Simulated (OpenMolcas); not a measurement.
**Multiconfigurational calculation, with input and output: Te⁵⁺**

- system: Te⁵⁺.
- method: state-averaged CASSCF, active space 1 electron in the shells 5s 5p, basis ANO-R2, X2C scalar Hamiltonian, spin-orbit coupling by RASSI with atomic mean-field integrals (OpenMolcas)

## Input file
```
&GATEWAY
Coord
1

Te 0.0 0.0 0.0
Basis=ANO-R2
Group=XYZ
NoMove
AngMom=0.0 0.0 0.0
AMFI
&SEWARD
&RASSCF
FileOrb=start.orb
Symmetry=1
Spin=2
nActEl=1 0 0
Inactive=14 9
Ras2=1 3
CIRoot=1 1 1
SDav=1
CIMx=300
Iter=120 100
PrWF=0.3
OrbListing=Nothing
MaxOrb=0
Atom
>>> COPY $Project.JobIph JOB001
&RASSCF
FileOrb=start.orb
Symmetry=2
Spin=2
nActEl=1 0 0
Inactive=14 9
Ras2=1 3
CIRoot=3 3 1
SDav=3
CIMx=300
Iter=120 100
PrWF=0.3
OrbListing=Nothing
MaxOrb=0
Atom
>>> COPY $Project.JobIph JOB002
&RASSI
NrOfJobIphs=2 1 3
1
1 2 3
IphNames
JOB001
JOB002
EJob
SpinOrbit
DIPRint=1.0
SOCoupling=1000.0
Subsets=2
MEES
Property=10
'ANGMOM' 1 'ANGMOM' 2 'ANGMOM' 3 'MLTPL  1' 1 'MLTPL  1' 2 'MLTPL  1' 3
'AMFI' 1 'AMFI' 2 'AMFI' 3 'MLTPL  2' 6
SOProperty=3
'ANGMOM' 1 'ANGMOM' 2 'ANGMOM' 3
```

The file start.orb holds starting orbitals from an earlier step. A driver script formed the levels outside the program, from RASSI's spin-orbit matrix and the active-space energies, averaged over the components of each term or state.

Hardware: 1 thread of AMD EPYC (Zen 3), 360 GiB of memory available, shared host.

Launched with:
```bash
OMP_NUM_THREADS=1 MOLCAS_MEM=2252 MOLCAS_PROJECT=a pymolcas a.inp > a.log  # once for each step of the input, in one work folder
```

## Output (extracts)
```
--- SEWARD ---
Basis set label: TE.ANO-R...7S6P4D2F1G.

      Electronic valence basis set:
      ------------------
      Associated Effective Charge  52.000000 au
      Associated Actual Charge     52.000000 au
      Nuclear Model: Finite nucleus - Gaussian distribution
        Gaussian exponent, Xi/bohr**(-2):  1.81931E+08

      Shell  nPrim  nBasis  Cartesian Spherical Contaminant
         s      23       7        X
         p      18       6        X
         d      12       4                 X
         f       6       2                 X
         g       5       1                 X
                  Relativistic X2C integrals
                  Atomic mean-field integrals
--- RASSCF ---
Wave function specifications:
      -----------------------------

      Number of closed shell electrons          46
      Number of electrons in active shells       1
      Max number of holes in RAS1 space          0
      Max nr of electrons in RAS3 space          0
      Number of inactive orbitals               23
      Number of active orbitals                  4
      Number of secondary orbitals              41
      Spin quantum number                      0.5
      State symmetry                             1
Orbital specifications:
      -----------------------

      Symmetry species                           1   2
                                                ag  au
      Frozen orbitals                            0   0
      Inactive orbitals                         14   9
      Active orbitals                            1   3
      RAS1 orbitals                              0   0
      RAS2 orbitals                              1   3
      RAS3 orbitals                              0   0
      Secondary orbitals                        21  20
      Deleted orbitals                           0   0
      Number of basis functions                 36  32
      Number of CSFs                             1
      Number of root(s) required                 1
      Iter CI   SX   CI       RASSCF       Energy    max ROT     max BLB   max BLB  Level Ln srch  Step   QN
          iter iter root      energy       change     param      element    value   shift minimum  type update
 Nr of preliminary CI iterations:   1
 ###############################################################################
 ###############################################################################
 ###                                                                         ###
 ###                                                                         ###
 ###    WARNING: Problems in orbital optimization.                           ###
 ###                                                                         ###
 ###                                                                         ###
 ###############################################################################
 ###############################################################################
  Warning: In symmetry  2, orbital p=  10 has diagonal density matrix element D(p,p) close to zero. D(p,p)=  0.000000E+00
  Warning: In symmetry  2, orbital p=  11 has diagonal density matrix element D(p,p) close to zero. D(p,p)=  0.000000E+00
        ...
  Warning: In symmetry  2, orbital p=  10 has diagonal density matrix element D(p,p) close to zero. D(p,p)=  0.000000E+00
  Warning: In symmetry  2, orbital p=  11 has diagonal density matrix element D(p,p) close to zero. D(p,p)=  0.000000E+00
  Warning: In symmetry  2, orbital p=  12 has diagonal density matrix element D(p,p) close to zero. D(p,p)=  0.000000E+00
        4   1    1    1  -785.59148988   -9.09E-13   0.00E+00    7  13 2 -2.63E-08   0.50   0.00    SX    NO
      Convergence after  4 iterations
        5   1    1    1  -785.59148988    4.55E-12   0.00E+00    7  13 2 -2.63E-08   0.50   0.00    SX    NO
      Natural orbitals and occupation numbers for root  1
      sym 1:   1.000000
      sym 2:   0.000000   0.000000   0.000000
::    RASSCF root number  1 Total energy:  -6785.59148988
--- RASSCF ---
Wave function specifications:
      -----------------------------

      Number of closed shell electrons          46
      Number of electrons in active shells       1
      Max number of holes in RAS1 space          0
      Max nr of electrons in RAS3 space          0
      Number of inactive orbitals               23
      Number of active orbitals                  4
      Number of secondary orbitals              41
      Spin quantum number                      0.5
      State symmetry                             2
Orbital specifications:
      -----------------------

      Symmetry species                           1   2
                                                ag  au
      Frozen orbitals                            0   0
      Inactive orbitals                         14   9
      Active orbitals                            1   3
      RAS1 orbitals                              0   0
      RAS2 orbitals                              1   3
      RAS3 orbitals                              0   0
      Secondary orbitals                        21  20
      Deleted orbitals                           0   0
      Number of basis functions                 36  32
      Number of CSFs                             3
      Number of root(s) required                 3
      Iter CI   SX   CI       RASSCF       Energy    max ROT     max BLB   max BLB  Level Ln srch  Step   QN
          iter iter root      energy       change     param      element    value   shift minimum  type update
 Nr of preliminary CI iterations:   1
 ###############################################################################
 ###############################################################################
 ###                                                                         ###
 ###                                                                         ###
 ###    WARNING: Problems in orbital optimization.                           ###
 ###                                                                         ###
 ###                                                                         ###
 ###############################################################################
 ###############################################################################
  Warning: In symmetry  1, orbital p=  15 has diagonal density matrix element D(p,p) close to zero. D(p,p)=  0.000000E+00
      Total energies have been shifted. Add                -6000.00 au
        ...
 ###############################################################################
 ###############################################################################
  Warning: In symmetry  1, orbital p=  15 has diagonal density matrix element D(p,p) close to zero. D(p,p)=  0.000000E+00
        4   1    1    0  -785.14373134    0.00E+00   0.00E+00    9  12 2  4.16E-08   0.50   0.00    SX    NO
      Convergence after  4 iterations
        5   1    1    0  -785.14373134   -6.37E-12   0.00E+00    9  12 2  4.16E-08   0.50   0.00    SX    NO
      Natural orbitals and occupation numbers for root  1
      sym 1:   0.000000
      sym 2:   1.000000   0.000000   0.000000
      Natural orbitals and occupation numbers for root  2
      sym 1:   0.000000
      sym 2:   0.000000   0.000000   1.000000
      Natural orbitals and occupation numbers for root  3
      sym 1:   0.000000
      sym 2:   0.000000   1.000000   0.000000
::    RASSCF root number  1 Total energy:  -6785.14373134
::    RASSCF root number  2 Total energy:  -6785.14373134
::    RASSCF root number  3 Total energy:  -6785.14373134
--- RASSI ---
SPIN-FREE ENERGIES:
  (Shifted by EMIN (a.u.) =      -6785.5914898839)

 SF State       Relative EMIN(au)   Rel lowest level(eV)    D:o, cm**(-1)      L_eff

     1             0.0000000000        0.0000000000              0.0000         0.0
     2             0.4477585464       12.1841307512          98271.6419         1.0
     3             0.4477585464       12.1841307512          98271.6419         1.0
     4             0.4477585464       12.1841307512          98271.6419         1.0
     Dipole printing threshold changed to   1.00000000E+00

++ Dipole transition strengths (spin-free states):
   -----------------------------------------------
     for osc. strength at least  1.00000000E+00

  ( Max oscillator strength is only   0.37560732909963501      )
--
Eigenvalues of complex Hamiltonian:
   -----------------------------------
  (Shifted by EMIN (a.u.) =      -6785.5914898839)

 SO State       Relative EMIN(au)   Rel lowest level(eV)    D:o, cm**(-1)     J-value

     1             0.0000000000        0.0000000000              0.0000         0.4
     2             0.0000000000        0.0000000000              0.0000         0.4
     3             0.4167329087       11.3398801389          91462.3015         0.4
     4             0.4167329087       11.3398801389          91462.3015         0.4
     5             0.4632713653       12.6062560574         101676.3121         1.0
     6             0.4632713653       12.6062560574         101676.3121         1.0
     7             0.4632713653       12.6062560574         101676.3121         1.3
     8             0.4632713653       12.6062560574         101676.3121         1.3
Weights of the five most important spin-orbit-free states for each spin-orbit state.

 SO State  Total energy (au)           Spin-free states, spin, and weights
 -------------------------------------------------------------------------------------------------------
    1         0.000000       1 0.5  1.0000    4 0.5  0.0000    3 0.5  0.0000    2 0.5  0.0000
    2         0.000000       1 0.5  1.0000    4 0.5  0.0000    3 0.5  0.0000    2 0.5  0.0000
    3         0.416733       3 0.5  0.3333    2 0.5  0.3333    4 0.5  0.3333    1 0.5  0.0000
    4         0.416733       3 0.5  0.3333    2 0.5  0.3333    4 0.5  0.3333    1 0.5  0.0000
    5         0.463271       4 0.5  0.6667    2 0.5  0.1667    3 0.5  0.1667    1 0.5  0.0000
    6         0.463271       4 0.5  0.6667    2 0.5  0.1667    3 0.5  0.1667    1 0.5  0.0000
    7         0.463271       3 0.5  0.5000    2 0.5  0.5000    4 0.5  0.0000    1 0.5  0.0000
    8         0.463271       3 0.5  0.5000    2 0.5  0.5000    4 0.5  0.0000    1 0.5  0.0000
 -------------------------------------------------------------------------------------------------------
```

## Spin-orbit levels, grouped by J and assigned

```tsv
Configuration	Level	E (cm⁻¹)	LS purity (%)	Landé g
5s	²S₁/₂	0	100	2.002
5p	²P°₁/₂	91,460	100	0.666
5p	²P°₃/₂	101,700	100	1.334
```

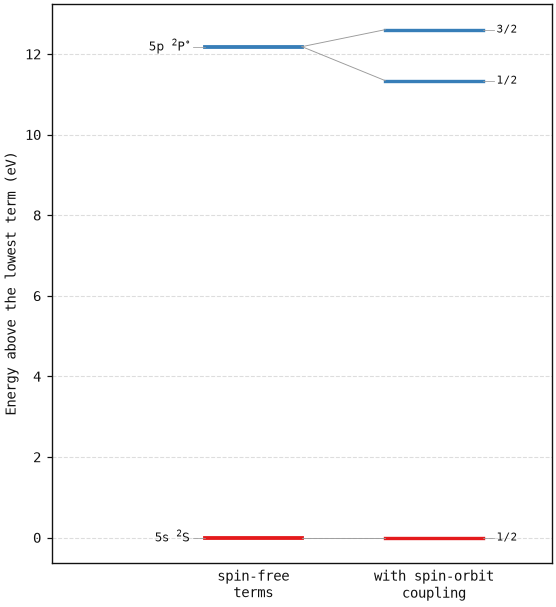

Fig. 1: Terms of Te⁵⁺ without and with spin-orbit coupling; numbers at the right are J. 5s ²S (at 0) gives the one level J = 1/2; 5p ²P° (at 12.2 eV) splits over 1.27 eV into J = 1/2, 3/2 from the bottom up (normal). The ground level lies 0 below the lowest term.

## Summary

| quantity | value |
| --- | --- |
| outcome | converged |
| lowest level | 5s ²S₁/₂ |
| first excited level | 5p ²P°₁/₂, 91,462 cm⁻¹ (measured: 93,335) |
| energy of the lowest spin-free term | −6785.59149 hartree |
| energy of the lowest spin-orbit level | −6785.59149 hartree |
| largest spread among components of a term | 0.0 cm⁻¹ |
| wall time | 22 s |
